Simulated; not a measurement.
# Diamond (Fd-3m, 2 atoms a cell): the dielectric response by several routes

Aim: the electronic dielectric constant of Diamond (Fd-3m, 2 atoms a cell) by perturbation theory, a sum over states and the RPA step of G0W0.

Program: an electronic-structure code. Level of theory: linear response on PBE, plane waves, PAW. Results are calculated unless marked as measured.

## 1. Set-up

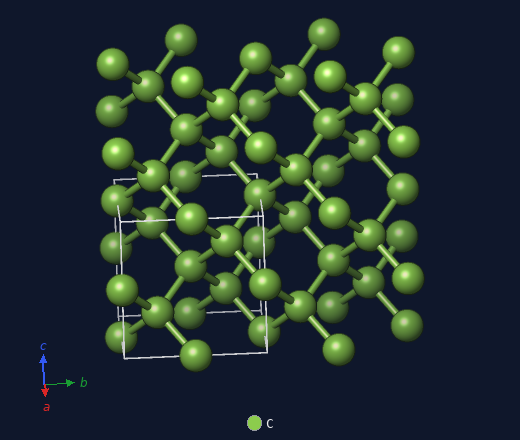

Start, viewed slightly off an axis; carbon green. 1×2×2 cells are drawn. This picture shows the conventional cell, with its axes. Some periodic images of atoms are drawn too.

The cell and positions come from the Crystallography Open Database and are kept as given unless a step says otherwise.

## 2. Response to a homogeneous field

The response to a uniform field gives ε∞, a yardstick for the screening that GW builds on its mesh.

This step: dielectric response by perturbation theory, PBE, plane waves, PAW; PAW set soft_1.

input.yaml

```yaml
crystal:
  lattice:
    - [0.0, 1.78337, 1.78337]
    - [1.78337, 0.0, 1.78337]
    - [1.78337, 1.78337, 0.0]
  atoms:
    - { symbol: C, position: [0.0, 0.0, 0.0] }
    - { symbol: C, position: [0.25, 0.25, 0.25] }
kpoints:
  mp_grid: { grid: [10, 10, 10] }
hamiltonian:
  xc: pbe
  pseudopotentials: { kind: paw, paw: { folder: soft_1 } }
scf:
  occupations: { method: fixed }
dielectric: {}
```

Launch:

```sh
dft run input.yaml --threads 3 --pin off --max-ram 92160MiB --backend cuda --events-out ev --progress --plain --runs-dir out --devices 1 --max-vram 13GiB
```

Numbers of over 12 decimals in the logs are rounded to 6 here.

Output:

```text
GPUs: using 1 of 1 available (devices: 1).
Engine: dft, x86_64-unknown-linux-gnu
Pseudopotentials: kind: paw
Pseudopotential: C, paw, valence charge 4, recommended cutoff 420 eV (normal), soft_1/C.paw
Functional definition: PBE
  parameter kappa = 0.804
  parameter beta = 0.066725
  exchange = pbe_x(kappa = kappa, mu = beta*pi^2/3)
  correlation = pbe_c(beta = beta)
device memory: the entry about to start is reckoned to put 0.9 GiB on a device that reports 62.8 GiB free (of which the cap on the GPU budget leaves the run 13.0 GiB)
GPU FFT provider: cuFFT
GPU libraries: cuBLAS 13.8.2, cuFFT 12.4.0, cuSOLVER 12.3.4
Crystal: 2 atoms, lattice volume = 11.344 Å³
Basis set: ecut = 420 eV, 229 PW (Γ), exchange–correlation on 40×40×40 points (8 copies of the dense FFT grid, shifted against one another)
Bands: 8, of which v1, the nominal top of the filled ones, is band 4 counted from 1 (3 counted from 0)
Symmetry: 48 space group operations
k-points: 102 of 1000 (irreducible under 8 space group operations, time reversal used)
Non-local potential: C, projectors of the file, l = 0: 2, l = 1: 2, l = 2: 1
PAW form: soft (Blöchl's): semilocal exchange-correlation on the pseudo side does not see the compensation charge
PAW one-centre angular grid: C, 110 points (default); XC on 64 Gauss nodes
Initial density: superposition of atomic densities (chi_scale 0.1, normalization cell)
Initial wavefunctions: pseudopotential atomic-orbital guess
GPU buffer pool allocated for 8000 grid points (all kernels)
GPU transforms: local potential and band sums: pruned to the plane-wave sphere, on 18×18×18
Functional: x = pbe(κ = 0.804, μ = 0.219515), c = pbe(β = 0.066725)
SCF iter   1: F=—  HF=-502.168009 eV  |F-HF|=—  |Δ(HF+E_count)|=         —  Δρ=1.39e-1  dr2=1.54e0  ethr=3.10e-3  ⟨swp⟩=4.0  Hψ=4836  notcnv=0  defer=159
preconditioner: auto → none  [insulator: Δε(μ)=4.847 eV  Ē_g=19.616 eV  n_scr=0 (ndim 8)  ℏωp=31.2 eV  f_vac=0.000  ε∞_Penn≈3.5]
SCF iter   2: F=—  HF=-501.665978 eV  |F-HF|=—  |Δ(HF+E_count)|=   5.02e-1  Δρ=5.56e-2  dr2=2.18e-1  ethr=3.10e-3  ⟨swp⟩=2.7  Hψ=2226  notcnv=0  defer=160
SCF iter   3: F=—  HF=-501.613838 eV  |F-HF|=—  |Δ(HF+E_count)|=   5.21e-2  Δρ=5.95e-3  dr2=1.30e-3  ethr=2.72e-3  ⟨swp⟩=3.0  Hψ=1447  notcnv=0  defer=185
SCF iter   4: F=—  HF=-501.614340 eV  |F-HF|=—  |Δ(HF+E_count)|=   5.02e-4  Δρ=2.74e-4  dr2=3.55e-6  ethr=1.62e-5  ⟨swp⟩=2.9  Hψ=1268  notcnv=0  defer=199
SCF iter   5: F=—  HF=-501.614354 eV  |F-HF|=—  |Δ(HF+E_count)|=   1.39e-5  Δρ=3.57e-5  dr2=3.48e-8  ethr=4.44e-8  ⟨swp⟩=2.1  Hψ=1219  notcnv=0  defer=14
SCF iter   6: F=—  HF=-501.614359 eV  |F-HF|=—  |Δ(HF+E_count)|=   4.67e-6  Δρ=3.53e-6  dr2=4.73e-10  ethr=4.35e-10  ⟨swp⟩=2.1  Hψ=1198  notcnv=0
SCF iter   7: F=-501.614359 eV  HF=-501.614359 eV  |F-HF|=8.53e-13  |Δ(HF+E_count)|=  7.17e-11  Δρ=7.07e-7  dr2=2.06e-11  ethr=1.25e-12  ⟨swp⟩=3.0  Hψ=2884  notcnv=0
SCF 1 converged in 7 iterations: F = -501.614359 eV  dr2 = 2.06e-11
  greatest PAW one-centre occupation: 0.646 electrons in one spin orbital (limit 2), on the C atom at site 1 (counted from 0), in its partial waves of l = 0
the response reads at least the filled bands of the reference SCF and the lowest empty band at each k-point, and that SCF's band table does not vouch for those bands. The notice of the band table in this run's record says why
device memory: the entry about to start is reckoned to put 0.2 GiB on a device that reports 60.3 GiB free (of which the cap on the GPU budget leaves the run 13.0 GiB)
NSCF: frozen V_eff on 1 k-points
device memory: the entry about to start is reckoned to put 0.2 GiB on a device that reports 60.4 GiB free (of which the cap on the GPU budget leaves the run 13.0 GiB)
NSCF: frozen V_eff on 1 k-points
device memory: the entry about to start is reckoned to put 0.1 GiB on a device that reports 60.0 GiB free (of which the cap on the GPU budget leaves the run 13.0 GiB)
device memory: the entry about to start is reckoned to put 0.6 GiB on a device that reports 59.7 GiB free (of which the cap on the GPU budget leaves the run 13.0 GiB)
DFPT response loops at Γ: preconditioner auto → none (the input reference at scf.mixing.eps_inf says where Resta's filter doesn't serve); β = 0.50; Broyden in place of MSR1
── the response to a field inside a basis, on 10×10×10 k-points: an SCF that follows is theirs, and a resumed run solves both again ──
device memory: the entry about to start is reckoned to put 0.1 GiB on a device that reports 64.7 GiB free (of which the cap on the GPU budget leaves the run 13.0 GiB)
GPU FFT provider: cuFFT
GPU libraries: cuBLAS 13.8.2, cuFFT 12.4.0, cuSOLVER 12.3.4
Bands: 5, of which v1, the nominal top of the filled ones, is band 4 counted from 1 (3 counted from 0)
k-points: 110 of 1000 (irreducible under 12 space group operations)
Initial density: handed on by an earlier stage of this run
Initial wavefunctions: pseudopotential atomic-orbital guess (no wavefunctions were taken with the density)
GPU buffer pool allocated for 8000 grid points (all kernels)
GPU transforms: band sums: pruned to the plane-wave sphere, on 18×18×18
Eigensolver: Dense (110 Hₖ)
SCF iter   1: F=—  HF=-501.616579 eV  |F-HF|=—  |Δ(HF+E_count)|=         —  Δρ=4.20e-4  dr2=2.53e-6  ethr=1.00e-1
preconditioner: auto → none  [insulator: Δε(μ)=4.457 eV  Ē_g=15.995 eV  n_scr=0 (ndim 8)  ℏωp=31.2 eV  f_vac=0.000  ε∞_Penn≈4.8]
SCF iter   2: F=—  HF=-501.616583 eV  |F-HF|=—  |Δ(HF+E_count)|=   4.03e-6  Δρ=2.12e-4  dr2=6.10e-7  ethr=3.17e-8
SCF iter   3: F=-501.616584 eV  HF=-501.616584 eV  |F-HF|=2.90e-9  |Δ(HF+E_count)|=   1.53e-6  Δρ=9.02e-6  dr2=1.44e-9  ethr=7.63e-9
SCF 1 converged in 3 iterations: F = -501.616584 eV  dr2 = 1.44e-9
device memory: the entry about to start is reckoned to put 0.1 GiB on a device that reports 62.8 GiB free (of which the cap on the GPU budget leaves the run 13.0 GiB)
device memory: the entry about to start is reckoned to put 0.2 GiB on a device that reports 62.3 GiB free (of which the cap on the GPU budget leaves the run 13.0 GiB)
DFPT response loops at Γ: mixed as the last ones told, above
SCF converged after 7 iterations
Free energy (F): -501.614359 eV
Harris-Foulkes:  -501.614359 eV  (|F-HF|=8.53e-13)
Internal energy: -501.614359 eV  (E = F + TS)
E sigma→0 (E₀):  -501.614359 eV
Fermi energy:    13.347145 eV
--- Per-component energies (eV) ---
  E_band       = 34.935119
  E_kinetic    = 179.779738
  E_local      = -110.385414  (includes V_loc(G=0)·N_el)
  E_nonlocal   = 45.824016
  E_hartree    = 26.463522
  E_xc         = -95.426285
  E_vxc        = -117.854979  (∫ρ·V_xc dr)
  E_paw        = -199.908616  (= ΣΔE_a)
  E_vpaw       = -15.355304  (= ΣTr[D̂ρ^β])
  E_aug_tail   = 0.000043  (compensation charges beyond the density's cutoff)
  E_ewald      = -347.961363
  E_smearing   = -0.000000  (= −TS)
  E_closure    = 0.000000  (closes the sum)
  Σ components = -501.614359   (vs F -501.614359, Δ=0.00e0)
--- Band table (eV; the first three rows and the last of 102) ---
  k-point 0: bands = ["-8.1404", "13.3471", "13.3471", "13.3471", "18.9394", "18.9394", "18.9394", "26.5975"]
  k-point 1: bands = ["-7.8635", "11.6710", "12.9002", "12.9002", "19.5249", "19.5249", "19.8802", "26.8377"]
  k-point 2: bands = ["-7.0379", "8.4648", "12.0216", "12.0216", "20.6542", "20.6542", "21.0784", "27.5067"]
  k-point 101: bands = ["1.2671", "1.2671", "5.2179", "5.2179", "22.7204", "22.7204", "26.8155", "26.8156"]
--- Dielectric response (ions clamped): 3 representative field directions + reference, inside a basis on a mesh of 1000 k-points (Σ response iterations 12) ---
  ε∞ (high-frequency dielectric tensor):
        5.844115     0.000000    -0.000000
        0.000000     5.844115    -0.000000
       -0.000000    -0.000000     5.844115
  Born effective charges Z* (e; rows j = field, columns β = displacement):
    site 0:
         0.00000    0.00000    0.00000
        -0.00000    0.00000    0.00000
        -0.00000    0.00000    0.00000
    site 1:
         0.00000   -0.00000   -0.00000
         0.00000    0.00000   -0.00000
         0.00000   -0.00000    0.00000
  Z* charge neutrality: 5.942e-4 e pre-enforcement
  solved inside a basis spanned on kpoints, on 10×10×10 k-points, its susceptibility summed on 14×14×14: ε∞ is read to err by 1.6e-2, Z* by 4.4e-3 e (field_mesh: kpoints solves on kpoints)
```

Wall time 16 s (1 × NVIDIA H100 80GB HBM3 (shared by 6 runs) with 3 threads of AMD EPYC 7R13 (Zen 3), shared host); peak memory 0.97 GiB; 21 s of CPU time.

In the SCF lines HF is the Harris–Foulkes energy and dr2 the Hartree energy of the density residual, in eV; the loop may stop once dr2 is under the threshold and the program's other checks hold. Hψ counts applications of the Hamiltonian.

This step gave:

```yaml
stated_error_of_eps_infinity: 0.016
```

One over ε∞ averages 0.17, somewhat under the quarter of exact exchange in PBE0.

High-frequency dielectric tensor:

```
5.84 0.00 0.00
0.00 5.84 0.00
0.00 0.00 5.84
```

The Born effective charge vanishes on all sites.

## 3. Independent-particle spectrum

The independent-particle spectrum shows where the oscillator strength lies, before excitons and local fields.

This step: independent-particle optics on PBE, plane waves, PAW; PAW set soft_1.

input.yaml, the sections that differ from step 2:

```yaml
kpoints:
  mp_grid: { grid: [12, 12, 12] }
scf:
  occupations: { method: fixed }
  n_extra_bands: 12
output:
  optics: { e_range: [0, 25], de: 0.1, sigma: 0.2 }
# crystal, hamiltonian: as in step 2
# dielectric: removed
```

Output:

```text
[...]
GPUs: using 1 of 1 available (devices: 1).
[...]
GPU FFT provider: cuFFT
GPU libraries: cuBLAS 13.8.2, cuFFT 12.4.0, cuSOLVER 12.3.4
Crystal: 2 atoms, lattice volume = 11.344 Å³
Basis set: ecut = 420 eV, 229 PW (Γ)
Bands: 16, of which v1, the nominal top of the filled ones, is band 4 counted from 1 (3 counted from 0)
[... 1 set-up line as in the run before ...]
[...]
k-points: 72 of 1728
[...]
GPU buffer pool allocated for 5832 grid points (all kernels)
[...]
SCF iter   1: F=—  HF=-502.168202 eV  |F-HF|=—  |Δ(HF+E_count)|=         —  Δρ=1.39e-1  dr2=1.55e0  ethr=3.10e-3  ⟨swp⟩=4.0  Hψ=4850  notcnv=0  defer=674
[...]
SCF iter   8: F=-501.614535 eV  HF=-501.614535 eV  |F-HF|=0.00e0  |Δ(HF+E_count)|=  6.93e-12  Δρ=3.15e-8  dr2=5.45e-14  ethr=1.00e-12  ⟨swp⟩=6.9  Hψ=5827  notcnv=0
SCF 1 converged in 8 iterations: F = -501.614535 eV  dr2 = 5.45e-14
[...]
Optics k sum: 0 of 72 k-points
Optics k sum: 4 of 72 k-points
[...]
Optics k sum: 72 of 72 k-points
[...]
SCF converged after 8 iterations
Free energy (F): -501.614535 eV
[...]
Internal energy: -501.614535 eV  (E = F + TS)
E sigma→0 (E₀):  -501.614535 eV
Fermi energy:    13.347128 eV
[...]
--- Band table (eV; the first three rows and the last of 72) ---
  k-point 0: bands = [-8.1404, 13.3471, 13.3471, 13.3471, 18.9394, 18.9394, 18.9394, 26.5975, ... 8 higher]
  k-point 1: bands = [-7.9480, 12.1206, 13.0238, 13.0238, 19.3615, 19.3615, 19.6521, 26.7646, ... 8 higher]
  k-point 2: bands = [-7.3733, 9.5897, 12.3217, 12.3217, 20.2790, 20.2790, 20.7346, 27.2470, ... 8 higher]
  k-point 71: bands = [1.3675, 1.3675, 5.0184, 5.0184, 23.9674, 23.9674, 25.6376, 25.6376, ... 8 higher]
```

Elapsed: 9 s, on 1 × NVIDIA H100 80GB HBM3 (shared by 6 runs) with 3 threads; peak memory 0.93 GiB.

This step gave:

```
ε∞ without local fields (xx, yy, zz)                                   : 5.959, 5.959, 5.959
electrons in the f-sum (xx, yy, zz)                                    : 7.189, 7.189, 7.189
bands in the explicit sum (the static value is completed to all bands) : 16
```

The sum gives ε∞ = 5.96 without local fields.

The ε₂, xx=yy=zz has structure finer than the step of the table below, so its rows give means over 2 eV, whole bins alone (the curve runs from 0 to 25 eV). Peaks (eV: height): 11.1: 28.7.

Independent particles, no local fields, Gaussian width 0.2 eV. The ε₂, xx=yy=zz by photon energy; means over each step:

```
photon energy (eV)  ε₂, xx=yy=zz
                 4             0
                 6          1.57
                 8          4.06
                10          9.19
                12          14.5
                14          5.66
                16          3.35
                18          1.82
                20          1.02
                22          1.09
                24         0.895
```

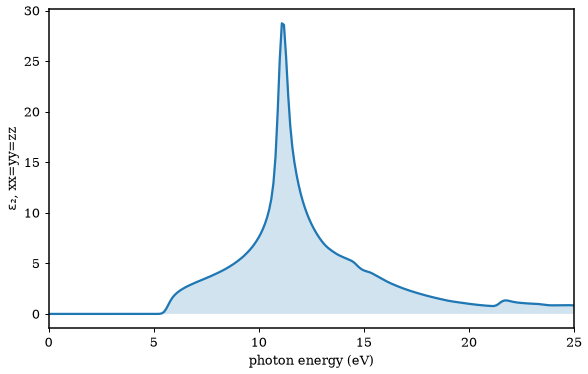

ε₂, xx=yy=zz against photon energy.

The loss function, xx=yy=zz has structure finer than the step of the table below, so its rows give means over 2 eV, whole bins alone (the curve runs from 0 to 25 eV). Peaks (eV: height): 21.3: 0.992.

Independent particles, no local fields, Gaussian width 0.2 eV. Table of loss function, xx=yy=zz by photon energy; means over each step:

```
photon energy (eV)  loss function, xx=yy=zz
                 4                        0
                 6                   0.0175
                 8                   0.0402
                10                   0.0388
                12                   0.0676
                14                    0.130
                16                    0.169
                18                    0.233
                20                    0.427
                22                    0.741
                24                    0.907
```

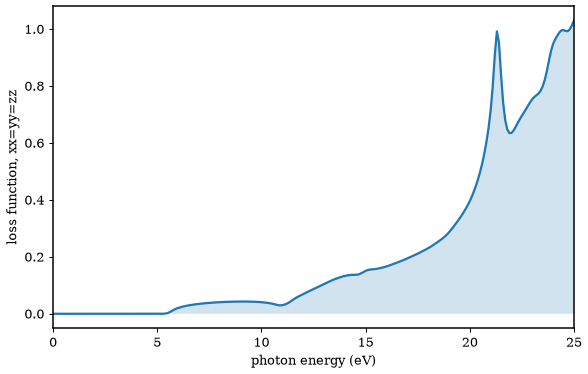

Loss function, xx=yy=zz, plotted against photon energy.

## 4. RPA screening from the G0W0 run

Now the one-shot GW correction: screening in the RPA, then the self-energy of the levels asked for. This step takes PAW set soft_1 files.

This step: G0W0 on PBE, plane waves, PAW; PAW set soft_1.

input.yaml, the sections that differ from step 3:

```yaml
kpoints:
  mp_grid: { grid: [8, 8, 8] }
scf:
  occupations: { method: fixed }
gw:
  n_empty_bands: 72
  ecut_chi: 200.0
  qp_bands: [v2, c2]
  qp_kpoints: band_edges
  screening: { model: contour_deformation }
# crystal, hamiltonian: as in step 3
# output: removed
```

Output:

```text
GPUs: using 1 of 1 available (devices: 1).
[...]
GPU FFT provider: cuFFT
GPU libraries: cuBLAS 13.8.2, cuFFT 12.4.0, cuSOLVER 12.3.4
Crystal: 2 atoms, lattice volume = 11.344 Å³
Basis set: ecut = 420 eV, 229 PW (Γ)
Bands: 8, of which v1, the nominal top of the filled ones, is band 4 counted from 1 (3 counted from 0)
[... 1 set-up line as in the run before ...]
[...]
k-points: 29 of 512
[...]
1     6     19.7965   -10.1919    -5.3972   -16.5994  0.8248    20.8116    20.8068  root
[...]
28     3      5.0186   -20.7255     4.0533   -15.4497  0.7895     3.7813     3.7962  root
    28     4      5.0186   -20.7255     4.0533   -15.4497  0.7895     3.7813     3.7962  root
    28     5     23.9675    -7.7279    -6.3137   -14.8953  0.8180    24.8265    24.8213  root
    28     6     23.9675    -7.7279    -6.3137   -14.8953  0.8180    24.8265    24.8213  root
[key lines of the parts left out:]
SCF converged after 5 iterations
Free energy (F): -501.613649 eV
Fermi energy:    13.347481 eV
```

Elapsed: 17 s, on 1 × NVIDIA H100 80GB HBM3 (shared by 6 runs) with 3 threads; peak memory 0.96 GiB.

Numbers from this step:

- bands summed: 76
- RPA ε∞ on this mesh (eigenvalues): 5.608, 5.608, 5.608
- plane waves in the screening matrix: 65
- G0W0 gap on the mesh: 5.472 eV
- k of the valence top: 0, 0, 0
- k of the conduction bottom: 0, 0.375, 0.375
- starting gap on the mesh: 4.141 eV
- least direct G0W0 gap on the computed points: 7.338 eV

The gap on the mesh goes from 4.14 eV to 5.47 eV, a correction of +1.33 eV. Between the two edge states, bare exchange in place of the xc potential would open the gap by 7.80 eV, and correlation takes back 6.47 eV.

Mean over the mesh in bins of 0.25 1/Å. The static inverse dielectric function, diagonal by length of q+G:

| length of q+G (Å⁻¹) | static inverse dielectric function, diagonal |
| --- | --- |
| 0.51 | 0.217 |
| 1.00 | 0.296 |
| 1.26 | 0.347 |
| 1.75 | 0.446 |
| 2.00 | 0.495 |
| 2.53 | 0.593 |
| 2.99 | 0.668 |
| 3.24 | 0.705 |
| 3.76 | 0.770 |
| 4.01 | 0.797 |
| 4.49 | 0.842 |
| 4.75 | 0.863 |
| 5.26 | 0.899 |
| 5.75 | 0.928 |
| 5.99 | 0.941 |
| 6.51 | 0.962 |
| 6.75 | 0.969 |
| 7.19 | 0.979 |

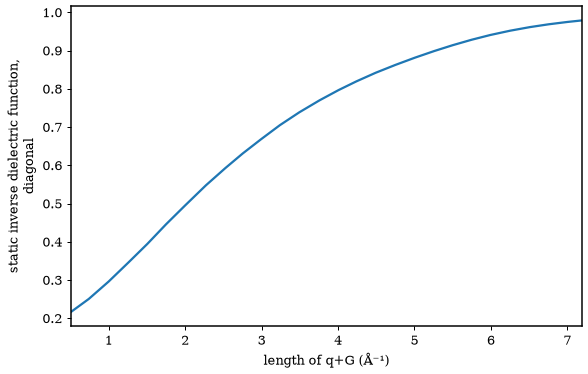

Static inverse dielectric function, diagonal against length of q+G.

## 5. The values together

Times are wall times on 1 × NVIDIA H100 80GB HBM3 (shared by 6 runs) with 3 threads of AMD EPYC 7R13 (Zen 3), shared host, good to a factor of about two.

```
                                          method                                mesh  ε∞, low  middle  high  mean  time
perturbation theory (local fields and xc kernel)  10×10×10 (response on 1000 points)     5.84    5.84  5.84  5.84  16 s
               sum over states (no local fields)                            12×12×12     5.96    5.96  5.96  5.96   9 s
           RPA with local fields, on the GW mesh                               8×8×8     5.61    5.61  5.61  5.61  17 s
```

## 6. What came out

| Quantity | Value |
| --- | --- |
| perturbation theory (local fields and xc kernel) | 5.84, 5.84, 5.84 |
| sum over states (no local fields) | 5.96, 5.96, 5.96 |
| RPA with local fields, on the GW mesh | 5.61, 5.61, 5.61 |

The ε₂, xx=yy=zz has its highest peak at 11.1 eV. The loss function, xx=yy=zz has a distinct peak at 21.3 eV. The sum without local fields gives 5.96 in the mean against 5.84 by perturbation theory; local fields lower ε∞ and the xc kernel gives part of it back, though the sum also carries the error of its own mesh. The RPA values on the 8×8×8 mesh average 0.96 times those of perturbation theory (means 5.61 and 5.84). Without the xc kernel RPA should lie a little lower, as the mean does. PBE usually puts the gap too low, which tends to raise ε∞. Ions are clamped, so the lattice part of the static constant is not in these numbers.

[Paths, hosts, dates, memory and timing lines, banners, echoed tables and standing remarks are left out of the program output.]

[Logs are printed without paths, hosts, clocks, repeated set-up lines and the standing remarks that a program may print on its own settings, such as how far it seeks lower states.]

[Runs of the session that timed out or met a known fault of the program may be left out.]

[Cells called generated may have been cut or substituted from an entry of the Crystallography Open Database or the Materials Project.]

[Hosts, paths, dates, database ids (printed as entryN), source tags and the programs' standing remarks are cut or masked in the printed files.]
